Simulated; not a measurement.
**Formation energy and levels of the vacancy V_O in SnO2 (P4_2/mnm)**

Aim: at which Fermi levels does V_O in SnO2 (P4_2/mnm) change its charge? The model is a cell of 36 host atoms with 1 O taken out.

Method: place-levels on r2SCAN runs: charge-transition levels and formation energies with image-charge correction and potential alignment at the atomic sites; PAW set soft_1.

Experimental background.

“Effect of Cu F Co-doping on the Properties of AgSnO2 Contact” (2019, pmc:6679235) quotes from earlier work for SnO2, rutile (undoped SnO2, literature value): band gap (band gap of intrinsic SnO2, quoted experimental value) 3.6 eV [Literature value cited in passing in the theory part; measurement method, temperature and …].

Report form: the programs' logs are mostly left out.

## Step 1: Starting point

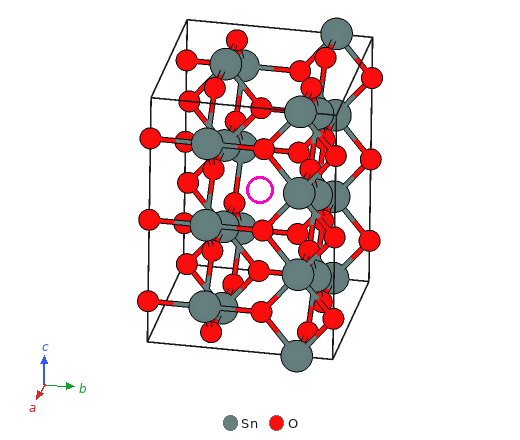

The starting structure, seen slightly off an axis (tin teal, oxygen red). A ring marks the centre wherever it is empty. Some periodic images of atoms are drawn too.

The cell holds 35 atoms: 12 Sn and 23 O. Cell: a = 6.728 Å, b = 6.728 Å, c = 9.602 Å, α = 90.0°, β = 90.0°, γ = 90.0°. It derives from SnO2 (space group P4_2/mnm). Nearest the centre at fractional (0.500, 0.694, 0.500): Sn14 at 2.06 Å, Sn27 at 2.07 Å, Sn16 at 2.07 Å, O18 at 2.61 Å, O33 at 2.92 Å, O22 at 2.92 Å, O21 at 2.92 Å, O34 at 2.92 Å.

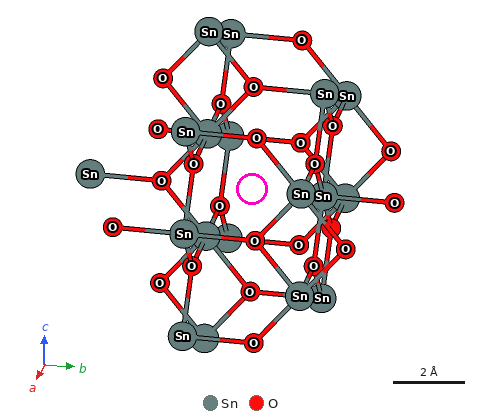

The atoms within 5 Å of the centre. A ring marks the centre wherever it is empty.

As a file:

```xyz
35
Lattice="4.7578 4.7578 0.0000 -4.7578 4.7578 0.0000 0.0000 0.0000 9.6020" Properties=species:S:1:pos:R:3 pbc="T T T"
Sn   -2.3789    2.3789    1.6003
Sn    2.3789    2.3789    1.6003
Sn    0.0000    0.0000    0.0000
Sn    0.0000    4.7578    0.0000
O    -3.8345    3.8345    1.6003
O     0.9233    3.8345    1.6003
O    -0.9233    0.9233    1.6003
O    -0.9233    5.6810    1.6003
O     1.4556    1.4556    0.0000
O     1.4556    6.2134    0.0000
O    -1.4556    3.3022    0.0000
O     3.3022    3.3022    0.0000
Sn   -2.3789    2.3789    4.8010
Sn    2.3789    2.3789    4.8010
Sn    0.0000    0.0000    3.2007
Sn    0.0000    4.7578    3.2007
O    -3.8345    3.8345    4.8010
O     0.9233    3.8345    4.8010
O    -0.9233    0.9233    4.8010
O     1.4556    1.4556    3.2007
O     1.4556    6.2134    3.2007
O    -1.4556    3.3022    3.2007
O     3.3022    3.3022    3.2007
Sn   -2.3789    2.3789    8.0017
Sn    2.3789    2.3789    8.0017
Sn    0.0000    0.0000    6.4014
Sn    0.0000    4.7578    6.4014
O    -3.8345    3.8345    8.0017
O     0.9233    3.8345    8.0017
O    -0.9233    0.9233    8.0017
O    -0.9233    5.6810    8.0017
O     1.4556    1.4556    6.4014
O     1.4556    6.2134    6.4014
O    -1.4556    3.3022    6.4014
O     3.3022    3.3022    6.4014
```

The host's dielectric constants go in as inputs: (4.60, 4.60, 4.91) for the electrons alone, (13.48, 13.48, 10.42) with the ions, from a response run on this crystal (DFPT, PBEsol) at that run's own cell.

The cell's shortest repeat is 6.7 Å.

## Step 2: What was run first

Levels follow from differences of total energies between charge states, each relaxed by itself.

Each atom starts 0.05 Å or so off its site in a random direction: a symmetric start keeps its symmetry, and would miss off-centre moves and Jahn–Teller distortions. Forces are taken at one point at (¼, ¼, ¼). The cell holds 1 electron more than the neutral one, with a uniform background that keeps it neutral on the whole. The electron count is odd, so at least one spin is unpaired; this run locks the moment at 1 μB.

The sampling was tested on the host first: at the k-points planned (1x1x1 shifted 0.25 0.25 0.25) its energy lies 0.000 eV an atom from the dense-mesh value, under the bound of 0.02 eV set for this test; that bounds the host's error, not the defect's.

One of the inputs; charge, spin and start change from state to state.

qm1_M1.relax/input.yaml reads:

```yaml
crystal:
  lattice:
    - [4.75775154, 4.75775154, 0.0]
    - [-4.75775154, 4.75775154, 0.0]
    - [0.0, 0.0, 3.20068146]
  atoms:
    - { symbol: Sn, position: [0.0, 0.5, 0.5] }
    - { symbol: Sn, position: [0.5, 0.0, 0.5] }
    - { symbol: Sn, position: [0.0, 0.0, 0.0] }
    - { symbol: Sn, position: [0.5, 0.5, 0.0] }
    - { symbol: O, position: [0.0, 0.80594277, 0.5] }
    - { symbol: O, position: [0.5, 0.30594277, 0.5] }
    - { symbol: O, position: [0.0, 0.19405723, 0.5] }
    - { symbol: O, position: [0.5, 0.69405723, 0.5] }
    - { symbol: O, position: [0.30594277, 0.0, 0.0] }
    - { symbol: O, position: [0.80594277, 0.5, 0.0] }
    - { symbol: O, position: [0.19405723, 0.5, 0.0] }
    - { symbol: O, position: [0.69405723, 0.0, 0.0] }
  supercell: [1, 1, 3]
  defects: [{ vacancy: 19 }]
total_charge: -1
basis:
  ecutwfc: 500
  xc_grid: 2
hamiltonian:
  xc: r2scan
  pseudopotentials: { kind: paw, paw: { folder: soft_1 } }
kpoints:
  mp_grid: { grid: [1, 1, 1], shift: [0.25, 0.25, 0.25] }
magnetization:
  spin_polarized: true
  initial_magnetization: 1
  spin_locking: { lock_magnetization: hard }
scf:
  occupations: { method: fixed }
  max_iter: 100
output:
  forces: true
  charged_corrections: { epsilon: [4.6, 4.6, 4.91], static_epsilon: [13.48, 13.48, 10.42] }
relax:
  f_tol: 0.02
  max_steps: 80
  random_displacement: { amplitude: 0.05, seed: 938 }
checkpoint:
  write: "../qm1_M1.relax.run"
  compress: false
  write_wavefunctions: true
  write_every: 100000
```

Launch:

```
> dft run input.yaml --threads 4 --pin off --max-ram 7536MiB --backend cpu --events-out ev --progress --plain --runs-dir out
```

The relaxed structure is kept and the sampling changed to a 2×2×2 shifted mesh.

The run of this state that the levels use, under r2SCAN:

qm1_M1.point/input.yaml reads:

```yaml
crystal:
  checkpoint: "../qm1_M1.relax.run"
  host: checkpoint
total_charge: -1
basis:
  ecutwfc: 500
  xc_grid: 2
hamiltonian:
  xc: r2scan
  pseudopotentials: { kind: paw, paw: { folder: soft_1 } }
kpoints:
  mp_grid: { grid: [2, 2, 2], shift: [0.5, 0.5, 0.5] }
magnetization:
  spin_polarized: true
  initial_magnetization: 1
  spin_locking: { lock_magnetization: hard }
scf:
  occupations: { method: fermi_dirac, width: 0.01 }
  max_iter: 100
output:
  forces: true
  eigenvalues: true
  charged_corrections:
    epsilon: [4.6, 4.6, 4.91]
    static_epsilon: [13.48, 13.48, 10.42]
    defect_position: [0.5, 0.694057, 0.5]
  eigenstates: { localisation: true }
  populations: true
  efg: {}
  band_densities: [{ bands: [v1, v1] }, { bands: [c1, c1] }]
  write_density: true
  write_potential: true
  volumetric_format: npy
checkpoint:
  read: "../qm1_M1.relax.run"
  write: "../qm1_M1.point.run"
  compress: false
  write_wavefunctions: false
  write_every: 100000
```

Relaxations under r2SCAN at one point at (¼, ¼, ¼); times on 4 threads of Arm Neoverse V2, shared host:

```tsv
charge	moment (μB)	occupations	outcome	steps	largest displacement against the far atoms (Å)	time
−1	1	fixed	converged	8	0.21	1.9 min
0	0	fixed	converged	5	0.06	31 s
+1	1	fixed	converged	6	0.12	79 s
+2	0	fixed	converged	6	0.28	36 s
```

Single points under r2SCAN at a 2×2×2 shifted mesh; times on 4 threads of Arm Neoverse V2, shared host:

```tsv
charge	moment (μB)	occupations	outcome	time
−1	1	fermi-dirac	converged	80 s
0	0	fermi-dirac	converged	25 s
+1	1	fermi-dirac	converged	65 s
+2	0	fermi-dirac	converged	29 s
```

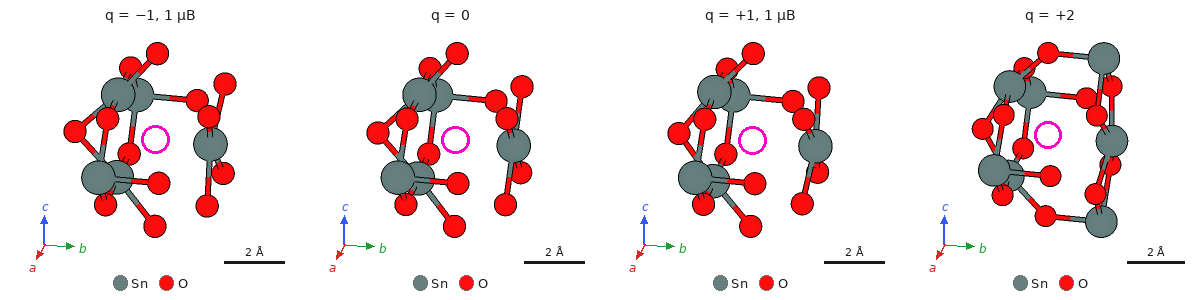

The structures near the centre after relaxation with r2SCAN, by charge. A ring marks the centre wherever it is empty.

Distances (Å) from the ideal centre to the nearest atoms after relaxation with r2SCAN:

```tsv
charge	moment (μB)	1.	2.	3.	4.	5.	6.
−1	1	Sn 1.87	Sn 2.01	Sn 2.02	O 2.76	O 2.90	O 2.90
0	0	Sn 2.00	Sn 2.00	Sn 2.01	O 2.66	O 2.88	O 2.88
+1	1	Sn 2.12	Sn 2.12	Sn 2.18	O 2.52	O 2.85	O 2.86
+2	0	Sn 2.25	Sn 2.25	Sn 2.33	O 2.36	O 2.82	O 2.83
```

## Step 3: Placing the levels, r2SCAN

A charged cell interacts with its images and the background, and its potential has another zero than the host's. place-levels removes the first by a point-charge model, screened by the static dielectric constant since the ions have relaxed around the charge, and the second by comparing potentials at atoms far from the defect.

The host is a run of the defect-free crystal in the same cutoffs, grids and k-points, so that basis and sampling errors cancel in part in the differences. Its band edges come from a run of the primitive cell that searches the zone for them. The host is run in a cell of 12 atoms on a matching mesh. Chemical potentials are energies per atom of O (O2 molecule), run with the same functional and cutoff.

levels.point.yaml reads:

```yaml
host:
  run: host.point.run
  levels_from: { run: edges.point.run }
states: [qm1_M1.point.run, q0.point.run, qp1_M1.point.run, qp2.point.run]
geometry_from:
  qm1_M1.point.run: qm1_M1.relax.run
  q0.point.run: q0.relax.run
  qp1_M1.point.run: qp1_M1.relax.run
  qp2.point.run: qp2.relax.run
  host.point.run: host.relax.run
chemical_potentials:
  O:
    energy: -565.989614
    dataset: <sha256 of the dataset>
epsilon: [4.6, 4.6, 4.91]
static_epsilon: [13.48, 13.48, 10.42]
vertical:
  - { from: qm1_M1.point.run, to: qm1_M1.point_neutral.run }
  - { from: qp1_M1.point.run, to: qp1_M1.point_neutral.run }
  - { from: qp2.point.run, to: qp2.point_neutral.run }
```

Launch:

```
> dft place-levels levels.point.yaml -- --threads 4 --pin off --max-ram 7536MiB
```

Wall time 0.33 s (4 threads of Arm Neoverse V2, shared host).

Levels between the charges placed, in eV above the valence top:

```tsv
	gap (eV)	(+2/+1)	(+1/0)	(0/−1)
r2SCAN	1.80	1.07	1.43	2.02
```

Corrections by state:

```tsv
charge	moment (μB)	image terms and alignment (eV)	band filling (eV)	ε used	over the lowest of its charge, as the program ranks them, band filling apart (eV)
+2	0.0	0.766	-	principal values (10.42, 13.48, 13.48)	0.000
+1	1.0	0.100	-	principal values (10.42, 13.48, 13.48)	0.000
0	0.0	0.000	-	-	0.000
−1	1.0	0.345	-1.447	principal values (10.42, 13.48, 13.48)	0.000
```

The charged structures listed were also run neutral, and place-levels reads from each pair, by the potential or the spins, how wide the charge is by which they differ; that can be the carrier of either run.

```tsv
charge	rms radius (Å)	spread where it is widest against the cell (Å)	wide from (Å)	reading
+2	2.9	1.69	1.17	wide
+1	2.6	1.53	1.17	wide
−1	2.8	1.98	1.17	wide
```

The neutral runs of these pairs need not share the spin of the lowest neutral state, and very wide values only mean spread over the cell.

From the program's caveats on the states, each cut to its opening words:

- charge +2: it parts from the run at its places by a charge that spreads by about 1.7 Å along one vector (1.2 Å or more is wide), by its potential at epsilon [4.6, 4.6, [...]
- charge +2: its alignment with the host at atomic sites is doubtful: the mean over the far sites moves by +0.0617 eV from their farther parts to their nearer, more than [...]
- charge +2: the far atoms show a dipole or second moment of the defect's charge, for which the correction takes or leaves out 0.34 eV: further moments aren't read, and the [...]
- charge +2: its displacements don't fall off away from the defect: farther atoms stand 0.037 Å off the host's places
- charge +1 (1 μB): it parts from the run at its places by a charge that spreads by about 1.5 Å along one vector (1.2 Å or more is wide), by its potential at epsilon [4.6, 4.6, [...]
- charge +1 (1 μB): the far atoms show a dipole or second moment of the defect's charge, for which the correction takes or leaves out 0.07 eV: further moments aren't read, and the [...]
- charge +1 (1 μB): its displacements don't fall off away from the defect: farther atoms stand 0.024 Å off the host's places
- charge +1 (1 μB), −1 (1 μB): flagged: stability check not made
- charge 0: its displacements don't fall off away from the defect: farther atoms stand 0.023 Å off the host's places
- charge −1 (1 μB): it parts from the run at its places by a charge that spreads by about 2 Å along one vector (1.2 Å or more is wide), by its potential at epsilon [4.6, 4.6, [...]
- charge −1 (1 μB): a band-filling correction moves a carrier to the host's band edge, which changes its energy by -1.447 eV
- charge −1 (1 μB): the far atoms show a dipole or second moment of the defect's charge, for which the correction takes or leaves out 0.063 eV: further moments aren't read, and [...]

The host's formation energy from the elements is -1.867 eV per atom; it sets how far the chemical potentials can move.

Limit set by the element alone; other compounds of these elements are not counted. Chemical potentials from the elements' reference states: O 0.00 eV, Sn -5.60 eV. Formation energies (O-rich), with the Fermi level at the valence top and at the conduction bottom (gap 1.80 eV):

```tsv
charge	at valence top (eV)	at conduction bottom (eV)	correction included (eV)
+2	2.11	5.70	0.77
+1	3.19	4.98	0.10
0	4.62	4.62	0.00
−1	6.63	4.84	-1.10
```

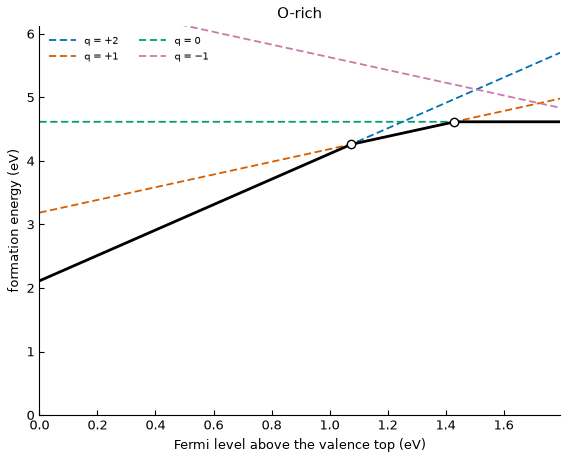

Formation energy against Fermi level; the thick line follows the lowest charge state and circles mark the transition levels.

Limit set by the element alone; other compounds of these elements are not counted. Chemical potentials from the elements' reference states: Sn 0.00 eV, O -2.80 eV. Formation energy by charge state (Sn-rich; gap 1.80 eV):

```tsv
charge	at valence top (eV)	at conduction bottom (eV)	correction included (eV)
+2	-0.69	2.90	0.77
+1	0.38	2.18	0.10
0	1.81	1.81	0.00
−1	3.83	2.03	-1.10
```

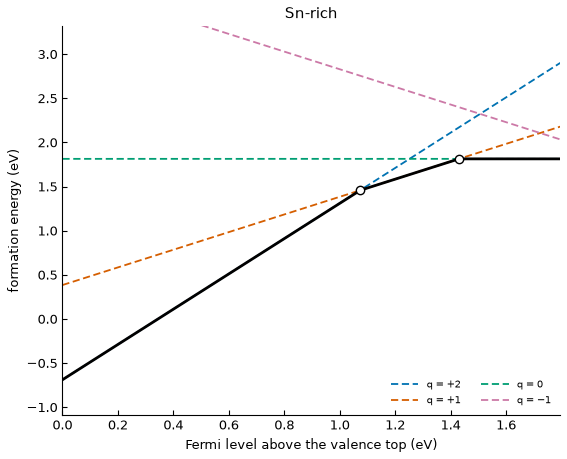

Formation energy against Fermi level; the thick line follows the lowest charge state and circles mark the transition levels.

Charge transition levels, in eV, zero at the valence-band top of the host:

```tsv
	conduction bottom	valence top
V_O	1.80	0.00
```

```tsv
	level	energy (eV)
V_O	(+2/+1)	1.07
V_O	(+1/0)	1.43
V_O	(0/−1)	2.02
```

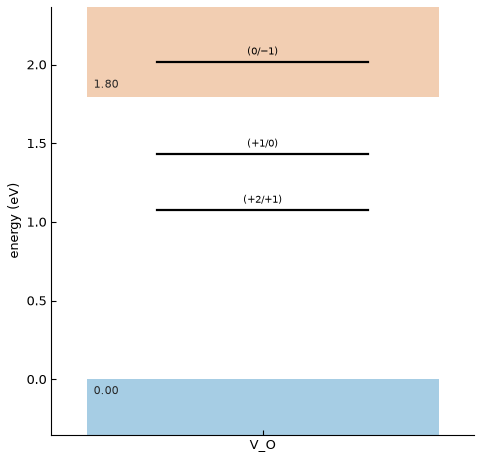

Charge transition levels. Shaded: valence and conduction bands.

## Step 4: Effect of the sampling

The relaxations' own energies give the levels at their sampling, for comparison.

levels.relax_mesh.yaml reads:

```yaml
host:
  run: host.relax.run
  levels_from: { run: edges.relax.run }
states: [qm1_M1.relax.run, q0.relax.run, qp1_M1.relax.run, qp2.relax.run]
chemical_potentials:
  O:
    energy: -565.989614
    dataset: <sha256 of the dataset>
```

Launch:

```
> dft place-levels levels.relax_mesh.yaml -- --threads 4 --pin off --max-ram 7536MiB
```

It took 0.11 s on 4 threads.

Levels between neighbouring charges, in eV above the valence top:

```tsv
	gap (eV)	(+2/+1)	(+1/0)	(0/−1)
one point at (¼, ¼, ¼)	1.80	1.08	1.43	2.02
a 2×2×2 shifted mesh	1.80	1.07	1.43	2.02
```

Going from one point at (¼, ¼, ¼) to a 2×2×2 shifted mesh moves the levels that carry no band-filling term by up to 0.00 eV and formation energies against the elements by up to 0.01 eV; band-filling terms, which differ between samplings, are in these energies.

## Step 5: Summary of results

| Quantity | Value |
| --- | --- |
| gap of the host | 1.80 eV (r2SCAN) |
| level (plus 2/plus 1) | 1.07 eV above the valence top |
| level (plus 1/0) | 1.43 eV above the valence top |
| level (0/minus 1) | 2.02 eV above the valence top, past the conduction bottom (3.46 eV above the valence top without the band-filling term) |
| lowest of the charges placed, just above the valence top (0.02 eV) | +2 |
| lowest of the charges placed, just below the conduction bottom (0.02 eV) | 0 |
| lowest formation energy at mid-gap of the charges run, O-rich | 3.91 eV |
| lowest formation energy at mid-gap of the charges run, Sn-rich | 1.11 eV |

What this shows: Of the charges placed (−1, 0, +1 and +2), the lowest changes at 1.07 eV (+2/+1) and 1.43 eV (+1/0) above the valence top, in a gap of 1.80 eV. Charges above +2 were not placed, so these runs say nothing of levels that involve them. States placed: +2 at 0 μB; +1 at 1 μB; 0 at 0 μB; −1 at 1 μB. Other spin states or structures, where not listed, weren't placed. The program finds carriers beyond a band edge of the host and adds a band-filling term at charge −1 (-1.45 eV); steps to such a charge show no bound level, and a defect level inside a band would be read the same way. Going from one point at (¼, ¼, ¼) to a 2×2×2 shifted mesh moves the levels that carry no band-filling term by up to 0.00 eV and formation energies against the elements by up to 0.01 eV; band-filling terms, which differ between samplings, are in these energies. The program doubts the alignment of potentials for at least one state, a sign that the cell is small. Keep in mind: the images are only 6.7 Å apart; r2SCAN makes the gap too small and tends to spread out bound carriers; where a gas molecule sets a chemical potential or the host's formation energy, its binding is uncorrected; spin–orbit coupling, which can matter with heavy atoms, is left out; force components of up to 0.19 eV/Å remain in a run at the final settings.

Computed beside measured:

```
                             quantity  measured           r2SCAN
band gap (least gap of the host) (eV)       3.6  1.80 (-1.80 eV)
```

Measured values from pmc:6679235 (2019).

How well it matches: The band gap is off by -1.80 eV. Local and semilocal functionals usually give gaps below the measured ones. Spin-orbit coupling, left out here, can change the gap with such heavy elements. Zero-point and thermal motion shift the measured gap.

[Logs are printed without paths, hosts, clocks, repeated set-up lines and the standing remarks that a program may print on its own settings, such as how far it seeks lower states.]

[Hosts, paths, dates, database ids (printed as entryN), source tags and the programs' standing remarks are cut or masked in the printed files.]

[Where a table of states has a column of steps, it counts the stored structures, which are thinned; the runs took as many ionic steps or more.]

[A defect's name tells the site on which it was built; relaxed atoms can leave that site.]

[For some hosts the program warned that the k-mesh of the response run may be too coarse for force constants and the static dielectric constant; such warnings are not shown here.]
